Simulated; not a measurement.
**SiP+ (singlet): correlated methods under varied settings**

What do other methods and options give for SiP+ (singlet) at this geometry, and how long do they take?

The runs use an electronic-structure code, Gaussian basis; the settings change from run to run.

11 further runs of the same task are left out: 2 that didn't finish, 9 set aside as unsound or not needed.

## (1) The geometry

The geometry is a PBE0/def2-TZVP stationary point (not a proven minimum) of the parent state, kept for this charge and spin.

2 atoms, charge 1, spin multiplicity 1.

Atoms are counted from 1 here; the program's logs count them from 0.

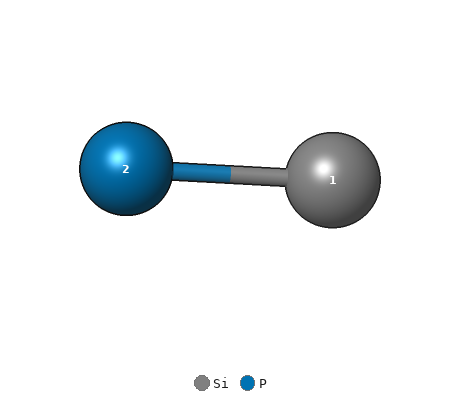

The structure; silicon grey, phosphorus blue; atoms are numbered from 1 in the order of the file.

## (2) BCCD on RHF/cc-pVDZ

in.yaml reads:

```yaml
crystal:
  periodic: [false, false, false]
  atoms:
    - {symbol: Si, position_ang: [0.000000, 0.000000, 0.000000]}
    - {symbol: P, position_ang: [0.000000, 0.000000, 2.216600]}
basis:
  gaussian: {orbitals: cc-pVDZ}
total_charge: 1
magnetization: {spin_polarized: false}
correlation: {method: bccd, electrons: valence}
output: {forces: true}
```

Command:

```console
> dft run in.yaml --threads 1 --pin off --events-out ev --progress --plain --max-ram 2393MiB
```

Standard output, cut to the lines that bear on the results:

```text
Functional definition: HF
  name "HF"
  cite "Fock, Z. Phys. 61, 126 (1930) doi:10.1007/BF01340294"
  parent pbe
[...]
377 factors; integrals over basis functions are off by at most 1.1e-3 eV
[...]
mean field -17123.28845405 eV, -629.2692441044 hartree, gradient 1.4e-6 eV, S^2 0.000000; 7 other end points of the search recorded, 0 dependent functions left out; unrestricted orbitals would lower it
[...]
determinant -17123.28845405 eV, -629.2692441044 hartree, with singles and doubles -17128.32996084 eV, -629.4545160619 hartree
determinant -17121.10886219 eV, -629.1891455809 hartree, with singles and doubles -17127.35051938 eV, -629.4185222520 hartree
[...]
unrestricted determinant -17124.45404024 eV, -629.3120786071 hartree, S^2 1.0170
10 core orbitals not correlated: weight in the atoms' cores, before any rotation towards them, 1.000 or more for the frozen orbitals, at most 0.000 for the correlated occupied ones
reference -17123.28845405 eV, -629.2692441044 hartree; 4, 4 occupied and 22, 22 virtual orbitals, 377 factors
second order -3.94393199 eV of doubles, -0.00000000 eV of singles
cycle   1  -5.02968373 eV  change    1.2e-2 eV  update   1.6e-2
[...]
cycle  14  -5.03178330 eV  change   -6.3e-7 eV  update   7.2e-7
[...]
Total energy: -17128.32023735 eV, -629.4541587300 hartree
Atom 0 at     0.000000     0.000000     0.000000 Å, force     0.000000    -0.000000    -0.544811 eV/Å
Atom 1 at     0.000000     0.000000     2.216600 Å, force     0.000000    -0.000000     0.544811 eV/Å
Dipole moment:    -0.000000     0.000000    -0.234566 e Å
```

It took 2.5 s on 1 thread of Arm Neoverse V2, shared host.

From the report: correlation -5.0318 eV; largest double amplitude 0.15.

## (3) CASSCF(6,6)/def2-SVPD

in.yaml reads:

```yaml
crystal:
  periodic: [false, false, false]
  atoms:
    - {symbol: Si, position_ang: [0.000000, 0.000000, 0.000000]}
    - {symbol: P, position_ang: [0.000000, 0.000000, 2.216600]}
basis:
  gaussian: {orbitals: def2-SVPD}
total_charge: 1
correlation: {active_space: {window: {electrons: 6, orbitals: 6}}}
accuracy: high
output: {forces: true}
```

Launched as before.

Standard output, cut to the lines that bear on the results:

```text
Functional definition: HF
  name "HF"
  cite "Fock, Z. Phys. 61, 126 (1930) doi:10.1007/BF01340294"
  parent pbe
[...]
753 factors; integrals over basis functions are off by at most 3.9e-9 eV
[...]
mean field -17117.80990561 eV, -629.0679111629 hartree, gradient 9.9e-8 eV, S^2 0.000000; 6 other end points of the search recorded, 0 dependent functions left out
reference -17117.80990561 eV, -629.0679111629 hartree; 14, 14 occupied and 34, 34 virtual orbitals, 753 factors
state -17119.45037347 eV, -629.1281972447 hartree
[...]
Total energy: -17119.45037347 eV, -629.1281972447 hartree
Atom 0 at     0.000000     0.000000     0.000000 Å, force    -0.000000     0.000000    -0.887757 eV/Å
Atom 1 at     0.000000     0.000000     2.216600 Å, force     0.000000    -0.000000     0.887757 eV/Å
Dipole moment:     0.000000     0.000000    -0.182174 e Å
```

It took 6 s on 1 thread of Arm Neoverse V2, shared host.

From the report: 400 determinants; active occupations 1.97, 1.93, 1.92, 0.08, 0.07, 0.03.

## (4) CISD/aug-cc-pVDZ

in.yaml reads:

```yaml
crystal:
  periodic: [false, false, false]
  atoms:
    - {symbol: Si, position_ang: [0.000000, 0.000000, 0.000000]}
    - {symbol: P, position_ang: [0.000000, 0.000000, 2.216600]}
basis:
  gaussian: {orbitals: aug-cc-pVDZ}
total_charge: 1
hamiltonian: {pseudopotentials: {relativity: none}}
correlation: {active_space: {ras: {orbitals: [4, 0, 40], electrons: 8, max_holes: 2, max_particles: 2}, fixed_orbitals: true}}
```

The command is unchanged.

Standard output:

```text
Functional definition: HF
  name "HF"
  cite "Fock, Z. Phys. 61, 126 (1930) doi:10.1007/BF01340294"
  parent pbe
  exchange = exact_x
  correlation = 0
560 factors; integrals over basis functions are off by at most 6.5e-4 eV
mean field evaluation 1: about -17117.9837 eV, gradient 2.5e1 eV
mean field evaluation 2: about -17117.9840 eV, gradient 2.5e1 eV
mean field evaluation 4: about -17121.1156 eV, gradient 2.1e0 eV
mean field evaluation 8: about -17121.1605 eV, gradient 1.7e-1 eV
mean field evaluation 16: about -17123.0255 eV, gradient 6.6e0 eV
mean field evaluation 32: about -17122.3931 eV, gradient 1.3e1 eV
mean field -17123.39146085 eV, -629.2730295345 hartree, gradient 1.3e-6 eV, S^2 0.000000; 6 other end points of the search recorded, 0 dependent functions left out
reference -17123.39146085 eV, -629.2730295345 hartree; 14, 14 occupied and 40, 40 virtual orbitals, 560 factors
state -17128.08606341 eV, -629.4455529968 hartree
Total energy: -17128.08606341 eV, -629.4455529968 hartree
```

It took 1.3 s on 1 thread of Arm Neoverse V2, shared host.

From the report: 9,793 determinants.

## (5) NEVPT2(2,10)/def2-mTZVP

in.yaml reads:

```yaml
crystal:
  periodic: [false, false, false]
  atoms:
    - {symbol: Si, position_ang: [0.000000, 0.000000, 0.000000]}
    - {symbol: P, position_ang: [0.000000, 0.000000, 2.216600]}
basis:
  gaussian: {orbitals: def2-mTZVP}
total_charge: 1
correlation: {method: sc_nevpt2, electrons: outside_noble_gas, active_space: {window: {electrons: 2, orbitals: 10}}}
output: {forces: true}
```

Launched as before.

Standard output, cut to the lines that bear on the results:

```text
Functional definition: HF
  name "HF"
  cite "Fock, Z. Phys. 61, 126 (1930) doi:10.1007/BF01340294"
  parent pbe
[...]
354 factors; integrals over basis functions are off by at most 1.1e-3 eV
[...]
mean field -17123.08759432 eV, -629.2618626455 hartree, gradient 1.8e-6 eV, S^2 0.000000; 7 other end points of the search recorded, 0 dependent functions left out; unrestricted orbitals would lower it
reference -17123.08759432 eV, -629.2618626455 hartree; 14, 14 occupied and 30, 30 virtual orbitals, 354 factors
state -17124.09330579 eV, -629.2988218604 hartree
state -17124.09330579 eV, -629.2988218604 hartree; corrected -17126.89783952 eV, -629.4018865742 hartree
state -17123.94780193 eV, -629.2934746924 hartree
state -17123.94780193 eV, -629.2934746924 hartree; corrected -17127.12097664 eV, -629.4100867118 hartree
state -17123.94780193 eV, -629.2934746924 hartree; corrected -17127.12097664 eV, -629.4100867118 hartree
state -17123.95053261 eV, -629.2935750427 hartree
state -17123.95053261 eV, -629.2935750427 hartree; corrected -17127.05365290 eV, -629.4076126101 hartree
state -17123.94780193 eV, -629.2934746924 hartree; corrected -17127.12097664 eV, -629.4100867118 hartree
WARN: 1 active orbitals are nearly empty or full. The corrections depend on them more than the energy does, and are more stable in an active space without them
[...]
WARN: the results are in doubt because another end's mean lies 0.146 eV lower, and its corrected mean 0.223 eV higher
Total energy: -17127.12097664 eV, -629.4100867118 hartree
Atom 0 at     0.000000     0.000000     0.000000 Å, force    -0.000000     0.000000    -0.007713 eV/Å
Atom 1 at     0.000000     0.000000     2.216600 Å, force     0.000000    -0.000000     0.007713 eV/Å
Dipole moment:     0.000000    -0.000000    -0.252480 e Å
In doubt: another end's mean lies 0.146 eV lower, and its corrected mean 0.223 eV higher
```

Run time: 14 s. Hardware: 1 thread of Arm Neoverse V2, shared host.

From the report: 38 determinants; active occupations 0.99, 0.95, 0.03, 0.03, 0.00, 0.00, 0.00, 0.00, 0.00, 0.00. Mind the lines of doubt at the end of the log.

## (6) BCCD(T) on RHF/x2c-TZVPPall

in.yaml reads:

```yaml
crystal:
  periodic: [false, false, false]
  atoms:
    - {symbol: Si, position_ang: [0.000000, 0.000000, 0.000000]}
    - {symbol: P, position_ang: [0.000000, 0.000000, 2.216600]}
basis:
  gaussian: {orbitals: x2c-TZVPPall}
total_charge: 1
magnetization: {spin_polarized: false}
correlation: {method: bccd_t, electrons: valence}
accuracy: high
```

Same command.

Standard output, cut to the lines that bear on the results:

```text
Functional definition: HF
  name "HF"
  cite "Fock, Z. Phys. 61, 126 (1930) doi:10.1007/BF01340294"
  parent pbe
[...]
1118 factors; integrals over basis functions are off by at most 3.8e-9 eV
[...]
mean field -17162.22249902 eV, -630.7000438666 hartree, gradient 3.4e-8 eV, S^2 0.000000; 8 other end points of the search recorded, 0 dependent functions left out; unrestricted orbitals would lower it
[...]
determinant -17162.22249902 eV, -630.7000438666 hartree, with singles and doubles -17168.27305234 eV, -630.9223976001 hartree
determinant -17160.01847102 eV, -630.6190473318 hartree, with singles and doubles -17167.17718032 eV, -630.8821250462 hartree
unrestricted determinant -17163.45016059 eV, -630.7451595974 hartree, S^2 1.0304
10 core orbitals not correlated: weight in the atoms' cores, before any rotation towards them, 1.000 or more for the frozen orbitals, at most 0.000 for the correlated occupied ones
reference -17162.22249902 eV, -630.7000438666 hartree; 4, 4 occupied and 70, 70 virtual orbitals, 1118 factors
second order -4.89570246 eV of doubles, -0.00000000 eV of singles
cycle   1  -5.93697040 eV  change   -1.7e-1 eV  update   2.4e-2
[...]
cycle  27  -5.95511401 eV  change  -4.4e-10 eV  update  7.8e-10
perturbative correction -0.35190668 eV, -0.0129323319 hartree
Total energy: -17168.52951970 eV, -630.9318226018 hartree
Relativity: scalar
```

It took 16 s on 1 thread of Arm Neoverse V2, shared host; peak memory 0.35 GiB.

From the report: correlation -6.3070 eV; largest double amplitude 0.14.

## (7) The runs in one table

 † marks a result that the program doubts.

```tsv
level	correlated	functions	energy (eV)	time
BCCD on RHF/cc-pVDZ	valence	36	-17128.3202	2.5 s
CASSCF(6,6)/def2-SVPD		48	-17119.4504	6 s
CISD/aug-cc-pVDZ	outside noble gas	54	-17128.0861	1.3 s
NEVPT2(2,10)/def2-mTZVP †	outside noble gas	44	-17127.1210	14 s
BCCD(T) on RHF/x2c-TZVPPall	valence	84	-17168.5295	16 s
```

## (8) Summary of results

| quantity | value |
| --- | --- |
| runs | 5 |
| quickest | CISD/aug-cc-pVDZ, 1.3 s |
| slowest | BCCD(T) on RHF/x2c-TZVPPall, 16 s |

In words: Total energies in different bases, with other cores or another treatment of relativity can't be set against each other. BCCD(T) on RHF/x2c-TZVPPall took 13 times as long as CISD/aug-cc-pVDZ; the jobs differ in more than the method.
